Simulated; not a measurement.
# Where In_Li puts its levels in the gap of LiF (Fm-3m)

Aim: at which Fermi levels does In_Li in LiF (Fm-3m) change its charge? The model is a cell of 54 host atoms with 1 Li taken out and 1 In put in.

Method: place-levels on PBEsol runs: charge-transition levels and formation energies with image-charge correction and potential alignment at the atomic sites; PAW set soft_1.

## (1) Set-up

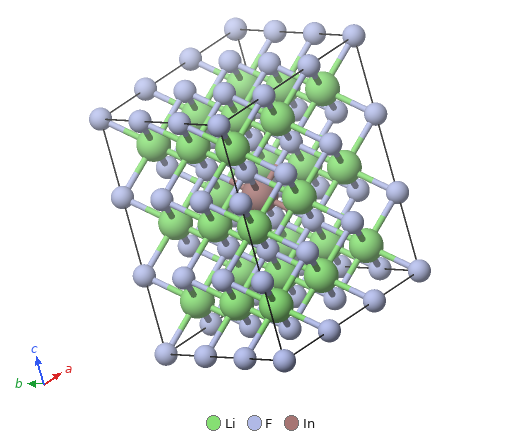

The cell as given, from a free direction (lithium green, fluorine light blue, indium brown). Bonds to atoms that aren't drawn are left out. Some periodic images of atoms are drawn too.

The cell holds 54 atoms: 26 Li, 27 F and 1 In. Its edges and angles: a = 8.499 Å, b = 8.499 Å, c = 8.499 Å, α = 60.0°, β = 60.0°, γ = 60.0°. It derives from LiF (space group Fm-3m). Nearest the centre at fractional (0.667, 0.667, 0.333): In51 at 0.00 Å, F28 at 2.00 Å, F34 at 2.00 Å, F32 at 2.00 Å, F44 at 2.00 Å, F46 at 2.00 Å, F50 at 2.00 Å, Li13 at 2.83 Å.

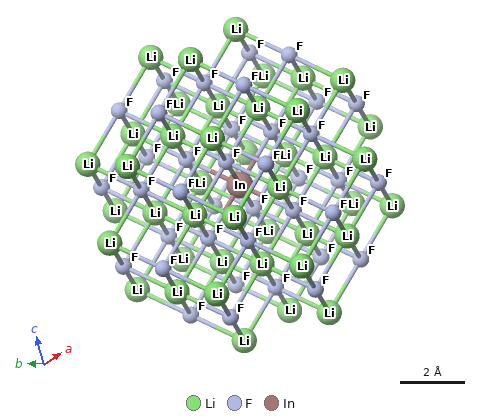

The atoms within 5 Å of the centre.

Structure file:

```xyz
54
Lattice="0.0000 6.0099 6.0099 6.0099 0.0000 6.0099 6.0099 6.0099 0.0000" Properties=species:S:1:pos:R:3 pbc="T T T"
Li    0.0000    0.0000    0.0000
F     2.0033    2.0033    2.0033
Li    2.0033    2.0033    0.0000
F     4.0066    4.0066    2.0033
Li    4.0066    4.0066    0.0000
F     6.0099    6.0099    2.0033
Li    2.0033    0.0000    2.0033
F     4.0066    2.0033    4.0066
Li    4.0066    2.0033    2.0033
F     6.0099    4.0066    4.0066
Li    6.0099    4.0066    2.0033
F     8.0132    6.0099    4.0066
Li    4.0066    0.0000    4.0066
F     6.0099    2.0033    6.0099
Li    6.0099    2.0033    4.0066
F     8.0132    4.0066    6.0099
Li    8.0132    4.0066    4.0066
F    10.0165    6.0099    6.0099
Li    0.0000    2.0033    2.0033
F     2.0033    4.0066    4.0066
Li    2.0033    4.0066    2.0033
F     4.0066    6.0099    4.0066
Li    4.0066    6.0099    2.0033
F     6.0099    8.0132    4.0066
Li    2.0033    2.0033    4.0066
F     4.0066    4.0066    6.0099
Li    4.0066    4.0066    4.0066
F     6.0099    6.0099    6.0099
Li    6.0099    6.0099    4.0066
F     8.0132    8.0132    6.0099
Li    4.0066    2.0033    6.0099
F     6.0099    4.0066    8.0132
Li    6.0099    4.0066    6.0099
F     8.0132    6.0099    8.0132
Li    8.0132    6.0099    6.0099
F    10.0165    8.0132    8.0132
Li    0.0000    4.0066    4.0066
F     2.0033    6.0099    6.0099
Li    2.0033    6.0099    4.0066
F     4.0066    8.0132    6.0099
Li    4.0066    8.0132    4.0066
F     6.0099   10.0165    6.0099
Li    2.0033    4.0066    6.0099
F     4.0066    6.0099    8.0132
Li    4.0066    6.0099    6.0099
F     6.0099    8.0132    8.0132
Li    6.0099    8.0132    6.0099
F     8.0132   10.0165    8.0132
Li    4.0066    4.0066    8.0132
F     6.0099    6.0099   10.0165
In    6.0099    6.0099    8.0132
F     8.0132    8.0132   10.0165
Li    8.0132    8.0132    8.0132
F    10.0165   10.0165   10.0165
```

The host's dielectric constants go in as inputs: 2.09 for the electrons alone, 9.46 with the ions, from a response run on this crystal (DFPT, PBEsol) at that run's own cell.

The cell's shortest repeat is 8.5 Å.

## (2) Charge states

Levels follow from differences of total energies between charge states, each relaxed by itself.

Random displacements of about 0.05 Å break the site symmetry at the start, so that the relaxation can reach a distorted minimum if there is one. Forces are taken at one point at (¼, ¼, ¼). The cell holds 1 electron more than the neutral one, with a uniform background that keeps it neutral on the whole. The electron count is odd, so at least one spin is unpaired; this run locks the moment at 1 μB.

The sampling was tested on the host first: at the k-points planned (1x1x1 shifted 0.25 0.25 0.25) its energy lies 0.006 eV an atom from the dense-mesh value, under the bound of 0.02 eV set for this test; that bounds the host's error, not the defect's.

One of the inputs; charge, spin and start change from state to state.

qm1_M1.relax/input.yaml reads:

```yaml
crystal:
  lattice:
    - [0.0, 2.00329385, 2.00329385]
    - [2.00329385, 0.0, 2.00329385]
    - [2.00329385, 2.00329385, 0.0]
  atoms:
    - { symbol: Li, position: [0.0, 0.0, 0.0] }
    - { symbol: F, position: [0.5, 0.5, 0.5] }
  supercell: [3, 3, 3]
  defects: [{ substitution: { at: 50, symbol: In } }]
total_charge: -1
basis:
  ecutwfc: 420
  xc_grid: 2
hamiltonian:
  xc: pbesol
  pseudopotentials: { kind: paw, paw: { folder: soft_1 }, xc_functional: pbe }
kpoints:
  mp_grid: { grid: [1, 1, 1], shift: [0.25, 0.25, 0.25] }
magnetization:
  spin_polarized: true
  initial_magnetization: 1
  spin_locking: { lock_magnetization: hard }
scf:
  occupations: { method: fixed }
  max_iter: 100
output:
  forces: true
  charged_corrections: { epsilon: 2.09, static_epsilon: 9.46 }
relax:
  f_tol: 0.02
  max_steps: 80
  random_displacement: { amplitude: 0.05, seed: 7810 }
checkpoint:
  write: "../qm1_M1.relax.run"
  compress: false
  write_wavefunctions: true
  write_every: 100000
```

Command:

```bash
> dft run input.yaml --threads 4 --pin off --max-ram 7536MiB --backend cpu --events-out ev --progress --plain --runs-dir out
```

The relaxed structure is kept and the sampling changed to a 2×2×2 shifted mesh.

The run of this state that the levels use, under PBEsol:

qm1_M1.point/input.yaml reads:

```yaml
crystal:
  checkpoint: "../qm1_M1.relax.run"
  host: checkpoint
total_charge: -1
basis:
  ecutwfc: 420
  xc_grid: 2
hamiltonian:
  xc: pbesol
  pseudopotentials: { kind: paw, paw: { folder: soft_1 }, xc_functional: pbe }
kpoints:
  mp_grid: { grid: [2, 2, 2], shift: [0.5, 0.5, 0.5] }
magnetization:
  spin_polarized: true
  initial_magnetization: 1
  spin_locking: { lock_magnetization: hard }
scf:
  occupations: { method: fermi_dirac, width: 0.01 }
  max_iter: 100
output:
  forces: true
  eigenvalues: true
  charged_corrections:
    epsilon: 2.09
    static_epsilon: 9.46
    defect_position: [0.666667, 0.666667, 0.333333]
  eigenstates: { localisation: true }
  populations: true
  efg: {}
  band_densities: [{ bands: [v1, v1] }, { bands: [c1, c1] }]
  write_density: true
  write_potential: true
  volumetric_format: npy
checkpoint:
  read: "../qm1_M1.relax.run"
  write: "../qm1_M1.point.run"
  compress: false
  write_wavefunctions: false
  write_every: 100000
```

Relaxations under PBEsol at one point at (¼, ¼, ¼); times on 4 threads of Arm Neoverse V1, shared host:

| charge | moment (μB) | occupations | outcome | steps | largest displacement against the far atoms (Å) | time |
| --- | --- | --- | --- | --- | --- | --- |
| −1 | 1 | fixed | converged | 9 | 0.43 | 67 s |
| 0 | 0 | fixed | converged | 6 | 0.32 | 22 s |
| +1 | 1 | fixed | converged | 5 | 0.19 | 37 s |
| +2 | 0 | fixed | converged | 5 | 0.16 | 19 s |

Single points under PBEsol at a 2×2×2 shifted mesh; times on 4 threads of Arm Neoverse V1, shared host:

| charge | moment (μB) | occupations | outcome | time |
| --- | --- | --- | --- | --- |
| −1 | 1 | fermi-dirac | converged | 70 s |
| 0 | 0 | fermi-dirac | converged | 31 s |
| +1 | 1 | fermi-dirac | converged | 63 s |
| +2 | 0 | fermi-dirac | converged | 28 s |

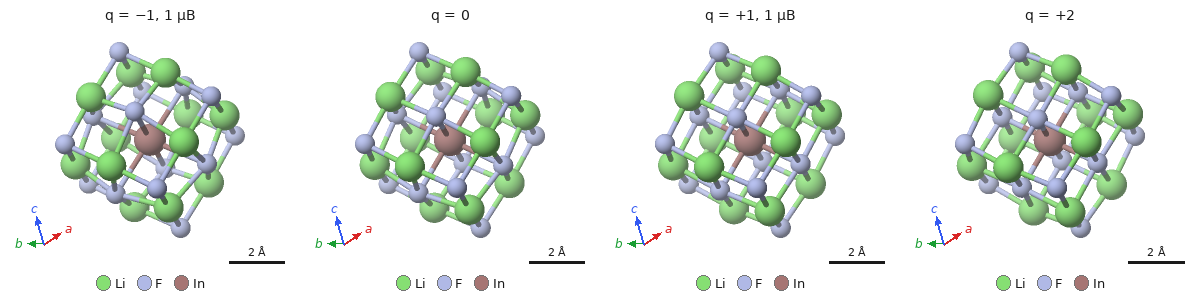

The structures near the centre after relaxation with PBEsol, by charge.

Distances (Å) from In51 to the nearest atoms after relaxation with PBEsol:

| charge | moment (μB) | 1. | 2. | 3. | 4. | 5. | 6. |
| --- | --- | --- | --- | --- | --- | --- | --- |
| −1 | 1 | F 2.38 | F 2.38 | F 2.38 | F 2.38 | F 2.39 | F 2.39 |
| 0 | 0 | F 2.32 | F 2.32 | F 2.32 | F 2.32 | F 2.32 | F 2.32 |
| +1 | 1 | F 2.19 | F 2.19 | F 2.19 | F 2.19 | F 2.19 | F 2.19 |
| +2 | 0 | F 2.06 | F 2.06 | F 2.06 | F 2.06 | F 2.06 | F 2.06 |

## (3) Placing the levels, PBEsol

A charged cell interacts with its images and the background, and its potential has another zero than the host's. place-levels removes the first by a point-charge model, screened by the static dielectric constant since the ions have relaxed around the charge, and the second by comparing potentials at atoms far from the defect.

The host is a run of the defect-free crystal in the same cutoffs, grids and k-points, so that basis and sampling errors cancel in part in the differences. The host is run in a cell of 2 atoms on a matching mesh. Its band edges are searched through the zone by a band path, so the gap is smaller than, or equal to, that on the mesh. Chemical potentials are energies per atom of Li (bcc) and In (body-centred tetragonal), run with the same functional and cutoff.

levels.point.yaml reads:

```yaml
host:
  run: host.point.run
states: [qm1_M1.point.run, q0.point.run, qp1_M1.point.run, qp2.point.run]
geometry_from:
  qm1_M1.point.run: qm1_M1.relax.run
  q0.point.run: q0.relax.run
  qp1_M1.point.run: qp1_M1.relax.run
  qp2.point.run: qp2.relax.run
chemical_potentials:
  Li:
    energy: -202.997011
    dataset: <sha256 of the dataset>
  In:
    energy: -5525.471333
    dataset: <sha256 of the dataset>
epsilon: 2.09
static_epsilon: 9.46
vertical:
  - { from: qm1_M1.point.run, to: qm1_M1.point_neutral.run }
  - { from: qp1_M1.point.run, to: qp1_M1.point_neutral.run }
  - { from: qp2.point.run, to: qp2.point_neutral.run }
```

Command:

```bash
> dft place-levels levels.point.yaml -- --threads 4 --pin off --max-ram 7536MiB
```

Numbers of over 12 decimals in the logs are rounded to 6 here.

What it wrote:

```text
[... repeated set-up lines and file paths are left out, and long positions are rounded to six places ...]
(+2/+1) 4.525 eV above the valence edge, 4.533 eV under the conduction edge
(+1/0) 4.636 eV above the valence edge, 4.421 eV under the conduction edge
(0/-1) 8.471 eV above the valence edge, 0.586 eV under the conduction edge
formation energy of charge +2: -2.708 eV with the Fermi level at the valence edge
formation energy of charge +1: +1.817 eV with the Fermi level at the valence edge
formation energy of charge 0: +6.453 eV with the Fermi level at the valence edge
formation energy of charge -1: +14.924 eV with the Fermi level at the valence edge
vertical -1 to 0: no energy, since no alignment is typed
  the change from vertical[0].from (qm1_M1.point.run) to vertical[0].to (qm1_M1.point_neutral.run): by its potential at epsilon 2.09 it stands at 0.667 0.667 0.335, with an rms radius of about 1.7 Å (1.0 1.0 1.0 Å across the planes of the cell's vectors); [...]
vertical +1 to 0: no energy, since no alignment is typed
  the change from vertical[1].from (qp1_M1.point.run) to vertical[1].to (qp1_M1.point_neutral.run): by its potential at epsilon 2.09 it stands at 0.667 0.666 0.334, with an rms radius of about 1.9 Å (1.1 1.1 1.1 Å across the planes of the cell's vectors); [...]
vertical +2 to 0: no energy, since no alignment is typed
  the change from vertical[2].from (qp2.point.run) to vertical[2].to (qp2.point_neutral.run): by its potential at epsilon 2.09 it stands at 0.667 0.666 0.333, with an rms radius of about 2.1 Å (1.2 1.2 1.2 Å across the planes of the cell's vectors); [...]
  edges by pbesol, gap 9.057 eV; the host is sampled to repeats of 17.00 Å
  the defect's cells are sampled to repeats of 17.00 Å, like sampling
  charge +2: -32504.3294 eV with its correction of +2.465 eV, at epsilon 9.46, aligned at sites: +0.6517 eV, mean over 21 atomic sites at or beyond 4.25 Å from the defect at [0.6667, 0.6667, 0.3333], with -0.000000 for the charge's moments and without [...]
  charge +1: -32498.8080 eV with its correction of +0.923 eV, at epsilon 9.46, aligned at sites: +0.6327 eV, mean over 21 atomic sites at or beyond 4.25 Å from the defect at [0.6667, 0.6667, 0.3333], with +0.000000 for the charge's moments and without [...]
  charge 0: +0.000 eV for its dipole among its images, +0.000 omitted
  charge -1: -32483.7073 eV with its correction of -0.297 eV, at epsilon 9.46, aligned at sites: +0.5877 eV, mean over 21 atomic sites at or beyond 4.25 Å from the defect at [0.6667, 0.6667, 0.3333], with +0.000000 for the charge's moments and without [...]
  of states[3] (qp2.point.run): it parts from the run at its places by a charge that spreads by about 1.2 Å along one vector (1.2 Å or more is wide), by its potential at epsilon 2.09, taken for that of held ions (one typed too small widens it), where the cell [...]
  of states[2] (qp1_M1.point.run): its alignment with the host at atomic sites is doubtful: the cell is too small to show whether the defect's potential has decayed: take a larger one
  of states[1] (q0.point.run): its alignment with the host at atomic sites is doubtful: the cell is too small to show whether the defect's potential has decayed: take a larger one
  of states[0] (qm1_M1.point.run): its alignment with the host at atomic sites is doubtful: the cell is too small to show whether the defect's potential has decayed: take a larger one
  of vertical[2].from (qp2.point.run): it parts from the run at its places by a charge that spreads by about 1.2 Å along one vector (1.2 Å or more is wide), by its potential at epsilon 2.09, taken for that of held ions (one typed too small widens it), where [...]
```

Wall time 0.46 s (4 threads of Arm Neoverse V1, shared host).

Levels between the charges placed, in eV above the valence top:

|  | gap (eV) | (+2/+1) | (+1/0) | (0/−1) |
| --- | --- | --- | --- | --- |
| PBEsol | 9.06 | 4.52 | 4.64 | 8.47 |

Corrections by state:

| charge | moment (μB) | image terms and alignment (eV) | band filling (eV) | ε used | over the lowest of its charge, as the program ranks them, band filling apart (eV) |
| --- | --- | --- | --- | --- | --- |
| +2 | 0.0 | 2.465 | - | 9.46 | 0.000 |
| +1 | 1.0 | 0.923 | - | 9.46 | 0.000 |
| 0 | 0.0 | 0.000 | - | - | 0.000 |
| −1 | 1.0 | -0.297 | - | 9.46 | 0.000 |

The charged structures listed were also run neutral, and place-levels reads from each pair, by the potential or the spins, how wide the charge is by which they differ; that can be the carrier of either run.

| charge | rms radius (Å) | spread where it is widest against the cell (Å) | wide from (Å) | reading |
| --- | --- | --- | --- | --- |
| +2 | 2.1 | 1.22 | 1.20 | wide |
| +1 | 1.9 | 1.12 | 1.20 | narrow |
| −1 | 1.7 | 0.96 | 1.20 | narrow |

The neutral runs of these pairs need not share the spin of the lowest neutral state, and very wide values only mean spread over the cell.

From the program's caveats on the states, each cut to its opening words:

- charge +2: it parts from the run at its places by a charge that spreads by about 1.2 Å along one vector (1.2 Å or more is wide), by its potential at epsilon 2.09, taken [...]
- charge +2, +1 (1 μB), 0, −1 (1 μB): its alignment with the host at atomic sites is doubtful: the cell is too small to show whether the defect's potential has decayed: take a larger one

The host's formation energy from the elements is -2.957 eV per atom; it sets how far the chemical potentials can move.

Limit set by the element alone; other compounds of these elements are not counted. Chemical potentials from the elements' reference states: F 0.00 eV, Li -5.91 eV, In 0.00 eV. Formation energies (F-rich), with the Fermi level at the valence top and at the conduction bottom (gap 9.06 eV):

| charge | at valence top (eV) | at conduction bottom (eV) | correction included (eV) |
| --- | --- | --- | --- |
| +2 | -8.62 | 9.49 | 2.46 |
| +1 | -4.10 | 4.96 | 0.92 |
| 0 | 0.54 | 0.54 | 0.00 |
| −1 | 9.01 | -0.05 | -0.30 |

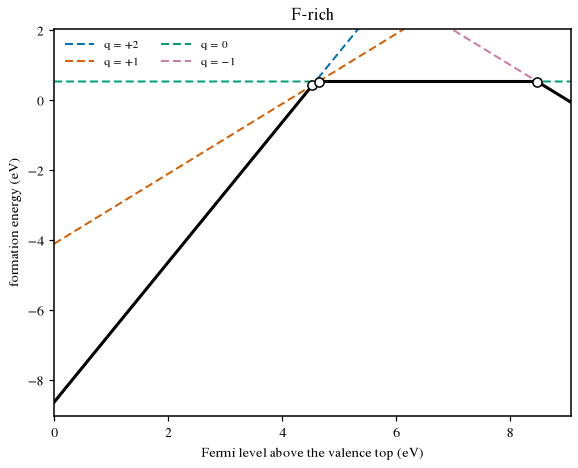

Formation energy against Fermi level; the thick line follows the lowest charge state and circles mark the transition levels.

Limit set by the element alone; other compounds of these elements are not counted. Chemical potentials from the elements' reference states: Li 0.00 eV, F -5.91 eV, In 0.00 eV. Formation energies (Li-rich), with the Fermi level at the valence top and at the conduction bottom (gap 9.06 eV):

| charge | at valence top (eV) | at conduction bottom (eV) | correction included (eV) |
| --- | --- | --- | --- |
| +2 | -2.71 | 15.41 | 2.46 |
| +1 | 1.82 | 10.87 | 0.92 |
| 0 | 6.45 | 6.45 | 0.00 |
| −1 | 14.92 | 5.87 | -0.30 |

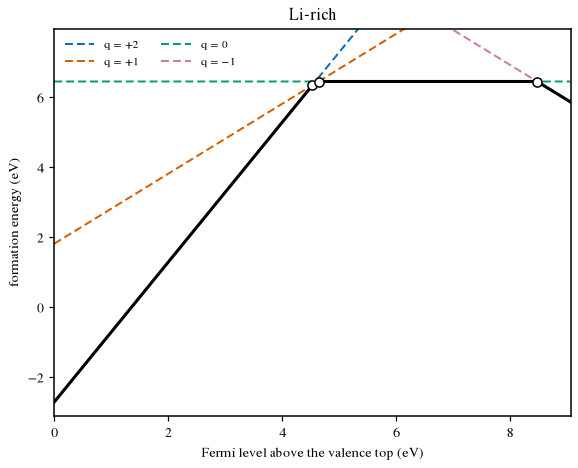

Formation energy against Fermi level; the thick line follows the lowest charge state and circles mark the transition levels.

## (4) The same at the relaxations' own k-points

The relaxations' own energies give the levels at their sampling, for comparison.

levels.relax_mesh.yaml reads:

```yaml
host:
  run: host.relax.run
states: [qm1_M1.relax.run, q0.relax.run, qp1_M1.relax.run, qp2.relax.run]
chemical_potentials:
  Li:
    energy: -202.997011
    dataset: <sha256 of the dataset>
  In:
    energy: -5525.471333
    dataset: <sha256 of the dataset>
```

Command:

```bash
> dft place-levels levels.relax_mesh.yaml -- --threads 4 --pin off --max-ram 7536MiB
```

What it wrote:

```text
(+2/+1) 4.469 eV above the valence edge, 4.580 eV under the conduction edge
(+1/0) 4.577 eV above the valence edge, 4.472 eV under the conduction edge
(0/-1) 8.373 eV above the valence edge, 0.676 eV under the conduction edge
formation energy of charge +2: -2.658 eV with the Fermi level at the valence edge
formation energy of charge +1: +1.811 eV with the Fermi level at the valence edge
formation energy of charge 0: +6.388 eV with the Fermi level at the valence edge
formation energy of charge -1: +14.761 eV with the Fermi level at the valence edge
  edges by pbesol, gap 9.049 eV; the host is sampled to repeats of 8.50 Å
[... the lines on each state left out ...]
```

Wall time 0.14 s (4 threads).

Levels between neighbouring charges, in eV above the valence top:

|  | gap (eV) | (+2/+1) | (+1/0) | (0/−1) |
| --- | --- | --- | --- | --- |
| one point at (¼, ¼, ¼) | 9.05 | 4.47 | 4.58 | 8.37 |
| a 2×2×2 shifted mesh | 9.06 | 4.52 | 4.64 | 8.47 |

Going from one point at (¼, ¼, ¼) to a 2×2×2 shifted mesh moves the levels that carry no band-filling term by up to 0.10 eV and formation energies against the elements by up to 0.16 eV.

## (5) Results

- gap of the host: 9.06 eV (PBEsol)
- level (plus 2/plus 1): 4.52 eV above the valence top
- level (plus 1/0): 4.64 eV above the valence top
- level (0/minus 1): 8.47 eV above the valence top
- lowest of the charges placed, just above the valence top (0.02 eV): +2
- lowest of the charges placed, just below the conduction bottom (0.02 eV): −1
- lowest formation energy at mid-gap of the charges run, F-rich: 0.43 eV
- lowest formation energy at mid-gap of the charges run, Li-rich: 6.35 eV

**Reading.** Of the charges placed (−1, 0, +1 and +2), the lowest changes at 4.52 eV (+2/+1), 4.64 eV (+1/0) and 8.47 eV (0/−1) above the valence top, in a gap of 9.06 eV. Charges above +2 and below −1 were not placed, so these runs say nothing of levels that involve them. States placed: +2 at 0 μB; +1 at 1 μB; 0 at 0 μB; −1 at 1 μB. Other spin states or structures, where not listed, weren't placed. Corrections reach 2.5 eV, so the cell is small for these charges and their levels are rough. In is taken at its element; compounds, which aren't counted here, bound the chemical potentials and would shift these formation energies. Going from one point at (¼, ¼, ¼) to a 2×2×2 shifted mesh moves the levels that carry no band-filling term by up to 0.10 eV and formation energies against the elements by up to 0.16 eV. The program doubts the alignment of potentials for at least one state, a sign that the cell is small. What this leaves open: the images are only 8.5 Å apart; PBEsol makes the gap too small and tends to spread out bound carriers; where a gas molecule sets a chemical potential or the host's formation energy, its binding is uncorrected; spin–orbit coupling, which can matter with heavy atoms, is left out.

[Logs are printed without paths, hosts, clocks, repeated set-up lines and the standing remarks that a program may print on its own settings, such as how far it seeks lower states.]

[Hosts, paths, dates, database ids (printed as entryN), source tags and the programs' standing remarks are cut or masked in the printed files.]

[Where a table of states has a column of steps, it counts the stored structures, which are thinned; the runs took as many ionic steps or more.]

[A defect's name tells the site on which it was built; relaxed atoms can leave that site.]

[For some hosts the program warned that the k-mesh of the response run may be too coarse for force constants and the static dielectric constant; such warnings are not shown here.]
